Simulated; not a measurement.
**Run report: Ga24As23 (charge +1), single-point calculation (part 1 of 2)**

The run: single-point calculation of Ga24As23 (defect cell, 47 atoms in the cell, total charge +1). Method and program: DFT PBE, scalar-relativistic, plane waves, PAW, spin-polarised.

The structure derives from a Materials Project entry.

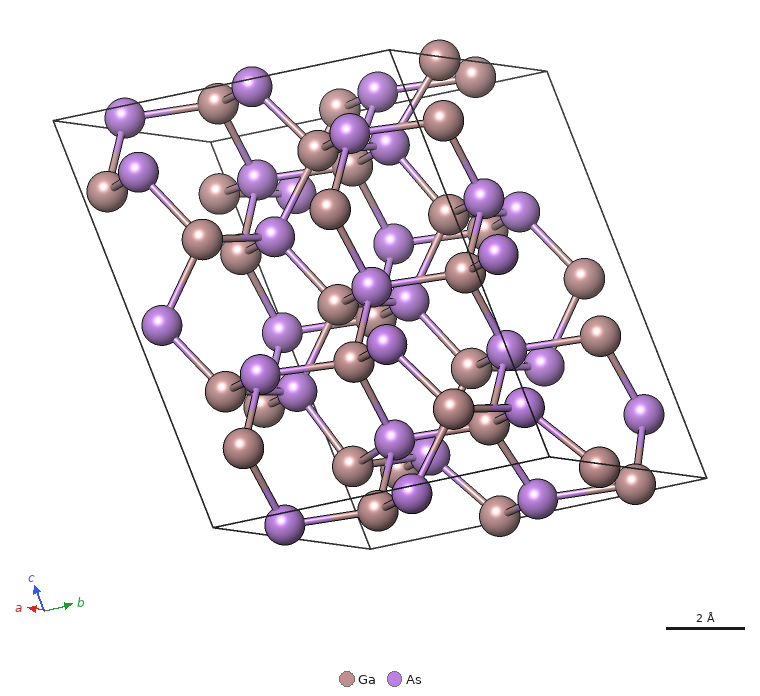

**Figure 1.** The input geometry (ball-and-stick view of the cell of the calculation, seen at an oblique angle).

### The input
```yaml
crystal:
  lattice:
    - [5.990386, -3.458551, 6.586109]
    - [-5.990386, 3.458551, 6.586109]
    - [-5.990386, -10.375652, -6.586108]
  atoms:
    - { symbol: Ga, position: [0.1927077225, 0.8760323033, -0.0031890624], spin: 0.2 }
    - { symbol: Ga, position: [0.6709696133, 0.3364069495, 0.0003502537] }
    - { symbol: Ga, position: [0.8301479038, 1.0022257599, 0.834221217] }
    - { symbol: Ga, position: [0.3351865279, 0.5011311506, 0.8369207065] }
    - { symbol: Ga, position: [0.4972374312, 0.1657819105, 0.6693301199] }
    - { symbol: Ga, position: [0.9975606468, 0.6641274937, 0.6665967152] }
    - { symbol: Ga, position: [0.1653452529, 0.3317463763, 0.500456699] }
    - { symbol: Ga, position: [0.6650073226, 0.8308561617, 0.4994336913] }
    - { symbol: Ga, position: [0.8293094606, 0.4957885512, 0.3297040538] }
    - { symbol: Ga, position: [0.3321023169, 0.9972353986, 0.3320683919] }
    - { symbol: Ga, position: [0.4990009859, 0.6641522434, 0.1639640289] }
    - { symbol: Ga, position: [0.999786302, 0.1689185761, 0.1653371802] }
    - { symbol: Ga, position: [0.0887320627, 0.4267628876, 0.0019455269] }
    - { symbol: Ga, position: [0.5540461984, 0.9442688229, 0.0074778861], spin: 0.2 }
    - { symbol: Ga, position: [0.7508756081, 0.5930212371, 0.8363028285] }
    - { symbol: Ga, position: [0.2524620402, 0.0713776846, 0.84686765], spin: 0.2 }
    - { symbol: Ga, position: [0.4184861746, 0.7473717656, 0.6695479457] }
    - { symbol: Ga, position: [0.9190217079, 0.2485117195, 0.6690481108] }
    - { symbol: Ga, position: [0.084479883, 0.9138396784, 0.5008759688] }
    - { symbol: Ga, position: [0.5820561538, 0.4125500913, 0.49782512] }
    - { symbol: Ga, position: [0.7512371553, 0.0791348708, 0.3334557504] }
    - { symbol: Ga, position: [0.2524966056, 0.5756990978, 0.3303664805] }
    - { symbol: Ga, position: [0.4153734889, 0.2105217132, 0.1446071494], spin: 0.2 }
    - { symbol: Ga, position: [0.9195988121, 0.7557952827, 0.1640716335] }
    - { symbol: As, position: [0.8554579533, 0.5235087923, -0.0001689163] }
    - { symbol: As, position: [0.0245719127, 0.1885452081, 0.839257665] }
    - { symbol: As, position: [0.519545095, 0.7002902576, 0.8434267301] }
    - { symbol: As, position: [0.6862415584, 0.3543471767, 0.6695149449] }
    - { symbol: As, position: [0.1885762756, 0.8507980363, 0.6703891703] }
    - { symbol: As, position: [0.3536104641, 0.5179676601, 0.5006041145] }
    - { symbol: As, position: [0.8543415569, 0.0179755426, 0.5014453734] }
    - { symbol: As, position: [0.0197678994, 0.6828309519, 0.3301006765] }
    - { symbol: As, position: [0.5191760747, 0.1803065355, 0.3286815834] }
    - { symbol: As, position: [0.6835914857, 0.8551690221, 0.1628420272] }
    - { symbol: As, position: [0.1951867186, 0.3439786009, 0.1604121856] }
    - { symbol: As, position: [0.2703543532, 0.6238706559, 0.0003071901] }
    - { symbol: As, position: [0.7652748288, 0.1038049959, 0.0007013665] }
    - { symbol: As, position: [0.9423237135, 0.7773032093, 0.8362142104] }
    - { symbol: As, position: [0.4328047984, 0.2651904302, 0.8380694619] }
    - { symbol: As, position: [0.602052964, 0.9358468211, 0.666348593] }
    - { symbol: As, position: [0.1046249131, 0.4357860168, 0.6683805367] }
    - { symbol: As, position: [0.2696870194, 0.1017583265, 0.4997994369] }
    - { symbol: As, position: [0.7690455461, 0.6006626203, 0.4983473964] }
    - { symbol: As, position: [0.9368631733, 0.2687628819, 0.3326796106] }
    - { symbol: As, position: [0.4363574326, 0.7669621891, 0.3318362245] }
    - { symbol: As, position: [0.5960416947, 0.427829711, 0.1620496097] }
    - { symbol: As, position: [0.1085553676, 0.9406240113, 0.1611271892] }
magnetization:
  spin_polarized: true
total_charge: 1
basis:
  ecutwfc: 420
  fft_grid_basis: typed
kpoints:
  mp_grid: { grid: [2, 2, 2] }
hamiltonian:
  xc: pbe
  pseudopotentials: { kind: paw }
scf:
  occupations: { method: gaussian, width: 0.05 }
output:
  forces: true
  stress: false
  eigenvalues: true
  bader: true
  write_density: true
  volumetric_format: npy
  populations: true
```

Hardware: 8 threads of Arm Neoverse N1, 98 GiB of memory available, shared host.

Launch command:
```bash
dft run input.yaml --threads 8 --pin off --max-ram 16384MiB --backend cpu --events-out ev --progress --plain --runs-dir out
```

### The program's output
```
Engine: dft, aarch64-unknown-linux-gnu
Pseudopotentials: kind: paw
Pseudopotential: Ga, paw, valence charge 13, recommended cutoff 420 eV (normal), Ga.paw
Pseudopotential: As, paw, valence charge 15, recommended cutoff 420 eV (normal), As.paw
Functional definition: PBE
  parameter kappa = 0.804
  parameter beta = 0.06672455060314922
  exchange = pbe_x(kappa = kappa, mu = beta*pi^2/3)
  correlation = pbe_c(beta = beta)
Crystal: 47 atoms, lattice volume = 1091.611 Å³
Basis set: ecut = 420 eV, 21217 PW (Γ), exchange–correlation on 128×128×192 points (8 copies of the dense FFT grid, shifted against one another)
Bands: 395, of which v1, the nominal top of the filled ones, is band 328 counted from 1 (327 counted from 0)
Symmetry: 1 space group operations
Space group: P1 (ITA 1), of the structure as read, at distance tolerance 1.0e-4 Å
Magnetic group: BNS 1.1 (UNI 1), of the structure as read, at distance tolerance 1.0e-4 Å
k-points: 8
Non-local potential: Ga, projectors of the file, l = 0: 2, l = 1: 2, l = 2: 3, l = 3: 1
Non-local potential: As, projectors of the file, l = 0: 2, l = 1: 2, l = 2: 3, l = 3: 1
PAW form: soft (Blöchl's): semilocal exchange-correlation on the pseudo side does not see the compensation charge
PAW one-centre angular grid: Ga, 590 points (default); XC on 64 Gauss nodes
PAW one-centre angular grid: As, 590 points (default); XC on 64 Gauss nodes
Initial density: superposition of atomic densities (chi_scale 0.1, normalization cell)
Starting moments: Σ|m| = 0.8 μB on 4 of 47 sites
Initial wavefunctions: pseudopotential atomic-orbital guess
Functional: x = pbe(κ = 0.804, μ = 0.2195149727645171), c = pbe(β = 0.06672455060314922)
iter 1 solved again at ethr=2.73e-3 eV; its pass at ethr=3.10e-3 eV (dr2=1.79e1 eV) is discarded
SCF iter   1: F=—  HF=-202508.618780 eV  |F-HF|=—  |Δ(HF+E_count)|=         —  Δρ=1.97e-2 (↑1.87e-2 ↓1.97e-2)  dr2=1.79e1  dr2_m=3.21e-1  M=0.000 μB ∫|m|=0.079 μB  β_m=0.30  ethr=2.73e-3  ⟨swp⟩=1.1  Hψ=30204  notcnv=0
preconditioner: auto → Resta (q_TF=auto, 2.506 Å⁻¹)  ε∞=3.7  [insulator: Δε(μ)=0.815 eV  Ē_g=14.082 eV  σ=0.050 eV  W_gap=1.00  n_scr=300 (ndim 8)  ℏωp=23.2 eV  f_vac=0.014  D(μ)=0.00/eV (n_scr^D=0)  ε∞_Penn≈3.7]
spin=Collinear: Resta preconditioning applied to the charge; magnetization (m = ρ↑ − ρ↓) channel mixes plain (no charge-response kernel on spin).
SCF iter   2: F=—  HF=-202506.179630 eV  |F-HF|=—  |Δ(HF+E_count)|=    2.44e0  Δρ=1.44e-2 (↑1.36e-2 ↓1.44e-2)  dr2=8.07e0  dr2_m=1.60e-1  M=0.000 μB ∫|m|=0.063 μB  β_m=0.30  ethr=2.73e-3  ⟨swp⟩=2.6  Hψ=7416  notcnv=0
SCF iter   3: F=—  HF=-202504.722137 eV  |F-HF|=—  |Δ(HF+E_count)|=    1.46e0  Δρ=5.10e-3 (↑4.79e-3 ↓5.10e-3)  dr2=9.75e-1  dr2_m=7.95e-2  M=0.000 μB ∫|m|=0.054 μB  β_m=0.30  ethr=1.23e-3  ⟨swp⟩=3.0  Hψ=8251  notcnv=0  defer=948
SCF iter   4: F=—  HF=-202504.679662 eV  |F-HF|=—  |Δ(HF+E_count)|=   4.25e-2  Δρ=2.68e-3 (↑2.68e-3 ↓2.17e-3)  dr2=1.58e-1  dr2_m=3.95e-2  M=0.000 μB ∫|m|=0.038 μB  β_m=0.30  ethr=1.49e-4  ⟨swp⟩=2.6  Hψ=8874  notcnv=0  defer=949
SCF iter   5: F=—  HF=-202504.675898 eV  |F-HF|=—  |Δ(HF+E_count)|=   3.76e-3  Δρ=1.81e-3 (↑1.81e-3 ↓1.64e-3)  dr2=6.16e-2  dr2_m=1.97e-2  M=0.000 μB ∫|m|=0.030 μB  β_m=0.30  ethr=2.41e-5  ⟨swp⟩=2.0  Hψ=7855  notcnv=0  defer=950
SCF iter   6: F=—  HF=-202504.699235 eV  |F-HF|=—  |Δ(HF+E_count)|=   2.33e-2  Δρ=1.13e-3 (↑1.01e-3 ↓1.13e-3)  dr2=8.46e-3  dr2_m=9.77e-3  M=0.000 μB ∫|m|=0.023 μB  β_m=0.30  ethr=9.40e-6  ⟨swp⟩=2.0  Hψ=8778  notcnv=0  defer=950
SCF iter   7: F=—  HF=-202504.707219 eV  |F-HF|=—  |Δ(HF+E_count)|=   7.98e-3  Δρ=7.59e-4 (↑7.59e-4 ↓6.85e-4)  dr2=1.71e-3  dr2_m=4.86e-3  M=0.000 μB ∫|m|=0.017 μB  β_m=0.30  ethr=1.29e-6  ⟨swp⟩=2.0  Hψ=10688  notcnv=0  defer=950
Mixer restart at iter 7: flushing history
spin-set hold released at iteration 7 (site moments contracting): the magnetisation degrees of freedom join the quasi-Newton model from the next iteration; the mixer history was flushed
SCF iter   8: F=—  HF=-202504.707910 eV  |F-HF|=—  |Δ(HF+E_count)|=   6.91e-4  Δρ=5.28e-4 (↑5.28e-4 ↓4.95e-4)  dr2=8.12e-4  dr2_m=2.42e-3  M=0.000 μB ∫|m|=0.013 μB  β_m=0.64  ethr=2.60e-7  ⟨swp⟩=2.0  Hψ=9807  notcnv=0  defer=950
SCF iter   9: F=—  HF=-202504.709545 eV  |F-HF|=—  |Δ(HF+E_count)|=   1.64e-3  Δρ=5.31e-5 (↑5.31e-5 ↓4.24e-5)  dr2=1.22e-4  dr2_m=5.38e-6  M=0.000 μB ∫|m|=0.003 μB  β_m=0.61  ethr=1.24e-7  ⟨swp⟩=2.0  Hψ=7818  notcnv=0  defer=950
SCF iter  10: F=—  HF=-202504.709668 eV  |F-HF|=—  |Δ(HF+E_count)|=   1.23e-4  Δρ=2.38e-5 (↑2.38e-5 ↓2.34e-5)  dr2=3.54e-5  dr2_m=5.38e-7  M=0.000 μB ∫|m|=0.002 μB  β_m=0.81  ethr=1.87e-8  ⟨swp⟩=2.0  Hψ=10618  notcnv=0  defer=950
SCF iter  11: F=—  HF=-202504.710116 eV  |F-HF|=—  |Δ(HF+E_count)|=   4.48e-4  Δρ=1.06e-5 (↑9.93e-6 ↓1.06e-5)  dr2=7.71e-6  dr2_m=1.08e-8  M=0.000 μB ∫|m|=0.000 μB  β_m=0.70  ethr=5.39e-9  ⟨swp⟩=2.0  Hψ=10723  notcnv=0  defer=950
SCF iter  12: F=—  HF=-202504.710121 eV  |F-HF|=—  |Δ(HF+E_count)|=   5.46e-6  Δρ=2.65e-6 (↑2.30e-6 ↓2.65e-6)  dr2=4.49e-7  dr2_m=4.87e-9  M=-0.000 μB ∫|m|=0.000 μB  β_m=0.72  ethr=1.18e-9  ⟨swp⟩=2.0  Hψ=10618  notcnv=0  defer=950
SCF iter  13: F=—  HF=-202504.710122 eV  |F-HF|=—  |Δ(HF+E_count)|=   2.35e-7  Δρ=1.17e-6 (↑1.16e-6 ↓1.17e-6)  dr2=8.30e-8  dr2_m=1.81e-9  M=-0.000 μB ∫|m|=0.000 μB  β_m=0.76  ethr=1.52e-11  ⟨swp⟩=9.9  Hψ=31095  notcnv=0
SCF iter  14: F=-202504.710122 eV  HF=-202504.710122 eV  |F-HF|=8.91e-9  |Δ(HF+E_count)|=   1.26e-8  Δρ=4.65e-7 (↑4.13e-7 ↓4.65e-7)  dr2=1.53e-8  dr2_m=3.31e-10  M=-0.000 μB ∫|m|=0.000 μB  ethr=1.26e-11  ⟨swp⟩=3.0  Hψ=16880  notcnv=0
SCF 1 converged in 14 iterations: F = -202504.710122 eV  dr2 = 1.53e-8
  greatest PAW one-centre occupation: 0.999 electrons in one spin orbital (limit 2), on the As atom at site 45 (counted from 0), in its partial waves of l = 2
```

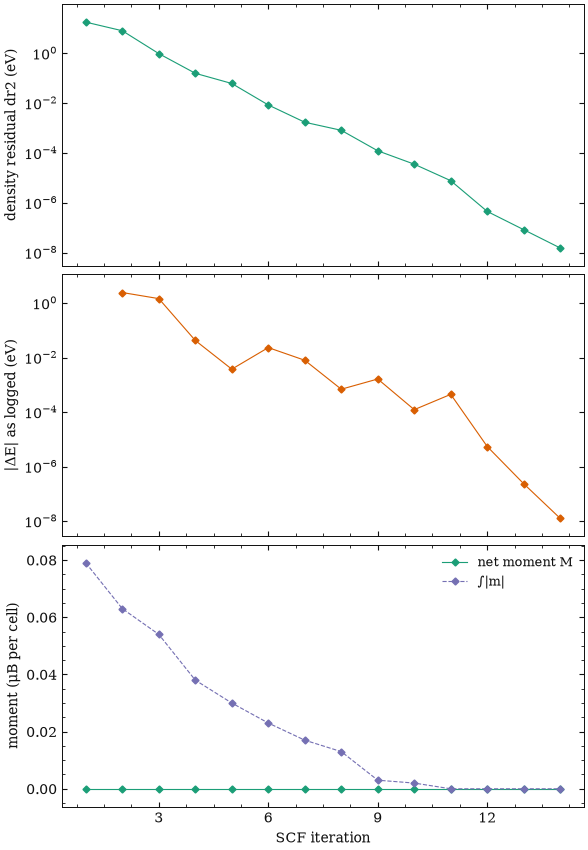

**Figure 2.** Convergence of the self-consistent field: density residual dr2, size of the energy change and magnetic moment against the SCF iteration. The residual falls at every step. The net moment stays at 0.0 μB per cell, and ∫|m| falls to zero.

```
WARN: the starting moments were not kept: the SCF closed with an absolute magnetisation of 7.1e-5 μB, where they sum to 0.8 μB in size (4 sites). That is at most 0.1 of that sum. Measured as dr2_m measures the in/out step, that magnetisation stands 5.2e-11 eV from none, at or under the dr2_threshold of 1.0e-7 eV: it is no larger than a step whose dr2_m would equal this threshold. The system may hold no moment; this SCF shows only that its start led to no more than that. To try another start: raise the starting moments (crystal.atoms[].spin, magnetization.per_species, magnetization.initial_magnetization, or on a non-collinear deck that types none of these the spinor_matrix: blocks that start its atoms; where the total moment is fixed, keep their sum and leave initial_magnetization as it is; typed ones take the place of any that the run laid by itself, positive ones on a crystal's lanthanoids without a Hubbard term where scf.initial_density.shell_occupations: [] is typed) or, if the notice of its spin-set hold's release reads "site moments contracting" or "site moments show no strong build", lengthen the hold (scf.mixing.spin_hold: { on: { confirm: 4 } }). Each may lead to a state that holds a moment. A second SCF, from the converged charge density, with the starting moments and any scf.initial_density.shell_occupations laid on it anew, would have followed, and was not run: the deck does not ask for one (magnetization.retry_lost_moments is false, the default). To let it run, set magnetization.retry_lost_moments: true and run the deck again, where that key's refused combinations let it; where memory then withholds it, that run's warning says so.
SCF converged after 14 iterations
Magnetization: -0.0000 μB (328.0000 up, 328.0000 down)
Absolute magnetization: 0.0001 μB (∫|ρ↑−ρ↓|, with the PAW one-centre terms)
Spin contamination: 0.0000 ħ² per cell (⟨S²⟩ above its minimum at these occupations)
Per-site moments (μB) at R_I (Å): [(-2.121924167028353e-6, 1.0389782930264038), (-9.712113682019151e-8, 1.0059515052006096), (-1.479693244717029e-7, 1.0097085509485277), (-1.3249949353864275e-7, 1.0102273950533789), (-5.121816992232576e-8, 1.0112492910061206), (-1.228955900689161e-7, 1.0127429245640704), (-6.277055168160601e-8, 1.011644179154435), (-6.833789582852572e-8, 1.0110708382195952), (-4.83894182012437e-8, 1.0110637074296505), (-1.1807262415844447e-7, 1.0138408676475792), (-1.239965025289614e-7, 1.0123358806831333), (-1.4014762827129776e-7, 1.011698890529429), (-8.760930138825666e-8, 1.0100294422077956), (-2.291856075015248e-6, 1.0367845147967223), (-4.4552183669730075e-8, 1.0107850454662346), (-2.5322137873944427e-6, 1.0230551328331816), (-1.1409188503089074e-7, 1.0115375618850084), (-4.4354083700173096e-8, 1.0148526074926476), (-4.2162869753160335e-8, 1.013883650176688), (-3.7387013448615314e-8, 1.0121664516180515), (-1.282607776892204e-7, 1.0089406721427066), (-3.325791924386458e-8, 1.015378116095036), (-2.384409970887368e-6, 1.0314527638961215), (-2.8645339395811222e-8, 1.0089526086866725), (1.8146894616400936e-7, 1.0089526086866725), (1.2395384460572506e-6, 1.0183880679842847), (1.332430323261419e-6, 1.0115375618850084), (6.317063595687121e-7, 1.0252682313870434), (1.0467662258893383e-6, 1.01206823958642), (3.4220277025725806e-7, 1.0121664516180515), (3.43801958545438e-7, 1.0130125184674696), (6.20427174521525e-7, 1.024553648842422), (1.0450159331087061e-6, 1.0109389597070204), (1.1990216291029317e-6, 1.0089406721427066), (1.415189926585968e-6, 1.0193093565857294), (1.1573862869162753e-6, 1.0102273950533789), (1.027137371664388e-6, 1.0059515052006096), (1.2257176756354827e-6, 1.0111437660679836), (1.2821426711494175e-6, 1.014806707150644), (1.940802625061977e-7, 1.0097085509485277), (1.906851188929723e-7, 1.012086937987767), (2.9198495750301886e-7, 1.012584101569017), (2.982078481995156e-7, 1.0124024864928751), (1.9032373970569018e-7, 1.0110637074296505), (1.8116808633253353e-7, 1.0110708382195952), (1.2184700844740619e-6, 1.0097125934870863), (1.2632527534213376e-6, 1.011698890529429)]
Free energy (F): -202504.710122 eV
Harris-Foulkes:  -202504.710122 eV  (|F-HF|=8.91e-9)
Internal energy: -202504.710121 eV  (E = F + TS)
E sigma→0 (E₀):  -202504.710121 eV
Entropy (-TS):   -0.000000 eV (-0.000 meV/atom)
Fermi energy:    7.737904 eV
--- Per-component energies (eV) ---
  E_band       = -7467.225854
  E_kinetic    = 5128.828443
  E_local      = -93086.072073  (includes V_loc(G=0)·N_el)
  E_nonlocal   = -5230.330137
  E_hartree    = 46728.009840
  E_xc         = -3462.582160
  E_vxc        = -3191.783356  (∫ρ·V_xc dr)
  E_paw        = -89947.844380  (= ΣΔE_a)
  E_vpaw       = -4543.878244  (= ΣTr[D̂ρ^β])
  E_aug_tail   = -0.002672  (compensation charges beyond the density's cutoff)
  E_ewald      = -62634.716982
  E_smearing   = -0.000000  (= −TS)
  E_closure    = 0.000000  (closes the sum)
  E_deformation_potential = 13.743492  (in the stress; not in F)
  Σ components = -202504.710122   (vs F -202504.710122, Δ=0.00e0)
--- Forces (eV/Å), atoms counted from 1 ---
  atom   1  Ga     0.19594534    -0.25053251    -0.40437765
  atom   2  Ga    -0.04243622     0.03374136     0.02695426
  atom   3  Ga     0.04699605     0.11993131    -0.03441933
  atom   4  Ga    -0.01474618     0.03193145    -0.03005305
  atom   5  Ga     0.00147360    -0.00658754    -0.06597451
  atom   6  Ga     0.07615531     0.01554057     0.02030254
  atom   7  Ga     0.00600239     0.00266917    -0.00465434
  atom   8  Ga    -0.00265918    -0.00414872    -0.00337058
  atom   9  Ga     0.01150002    -0.02465349    -0.06083315
  atom  10  Ga     0.01890890    -0.04559127     0.00379959
  atom  11  Ga    -0.06809652     0.02832638    -0.05090650
  atom  12  Ga    -0.06826559    -0.11021953    -0.02971270
  atom  13  Ga    -0.02819962     0.00450425    -0.00768596
  atom  14  Ga     0.45024014    -0.11171321    -0.04221588
  atom  15  Ga    -0.03451677    -0.15605593    -0.13866441
  atom  16  Ga    -0.02352013     0.28132646     0.22906124
  atom  17  Ga     0.01277046     0.01515443     0.02086527
  atom  18  Ga     0.06344707     0.04416364     0.07764057
  atom  19  Ga    -0.06071272     0.02875507     0.07643045
  atom  20  Ga    -0.04708922     0.02993156     0.09214312
  atom  21  Ga    -0.02645380    -0.03375487     0.03122079
  atom  22  Ga     0.02453717    -0.04813110     0.06661282
  atom  23  Ga    -0.39887777    -0.03322667     0.05816212
  atom  24  Ga     0.13222482     0.09303685    -0.06828679
  atom  25  As     0.01465563    -0.00686679    -0.01326758
  atom  26  As    -0.02419685    -0.14013935    -0.05682659
  atom  27  As     0.01277531     0.07933713    -0.04551444
  atom  28  As    -0.07045589     0.01141746     0.05120536
  atom  29  As    -0.02734961    -0.09679795    -0.05654569
  atom  30  As    -0.02285088     0.00136113    -0.03742660
  atom  31  As     0.00330113     0.01123385    -0.02912905
  atom  32  As    -0.04657904     0.05950646     0.04710885
  atom  33  As     0.09039743     0.06786007    -0.03343901
  atom  34  As    -0.11992741    -0.02683822    -0.08154885
  atom  35  As     0.06389437     0.05990260    -0.02178182
  atom  36  As    -0.00301826     0.00718093     0.09552857
  atom  37  As    -0.15387346     0.06887872    -0.14738683
  atom  38  As    -0.00805166     0.02512132     0.33539235
  atom  39  As     0.00367214    -0.04980136    -0.00085466
  atom  40  As    -0.00006784    -0.01303023     0.00795214
  atom  41  As    -0.02577861    -0.03140737    -0.00177982
  atom  42  As     0.00038777     0.00643256     0.00048508
  atom  43  As    -0.01930241    -0.00586105    -0.01264289
  atom  44  As     0.01033720     0.00930198     0.00395960
  atom  45  As     0.01617896     0.03322497     0.00594810
  atom  46  As     0.09869089     0.02470694    -0.01169994
  atom  47  As    -0.01746750     0.00087895     0.24021666
```

Run time: the run behind this (47 atoms in its input) needed 6.9 min of wall time on 8 threads of Arm Neoverse N1. The machine was shared with other jobs. The program was a development build.
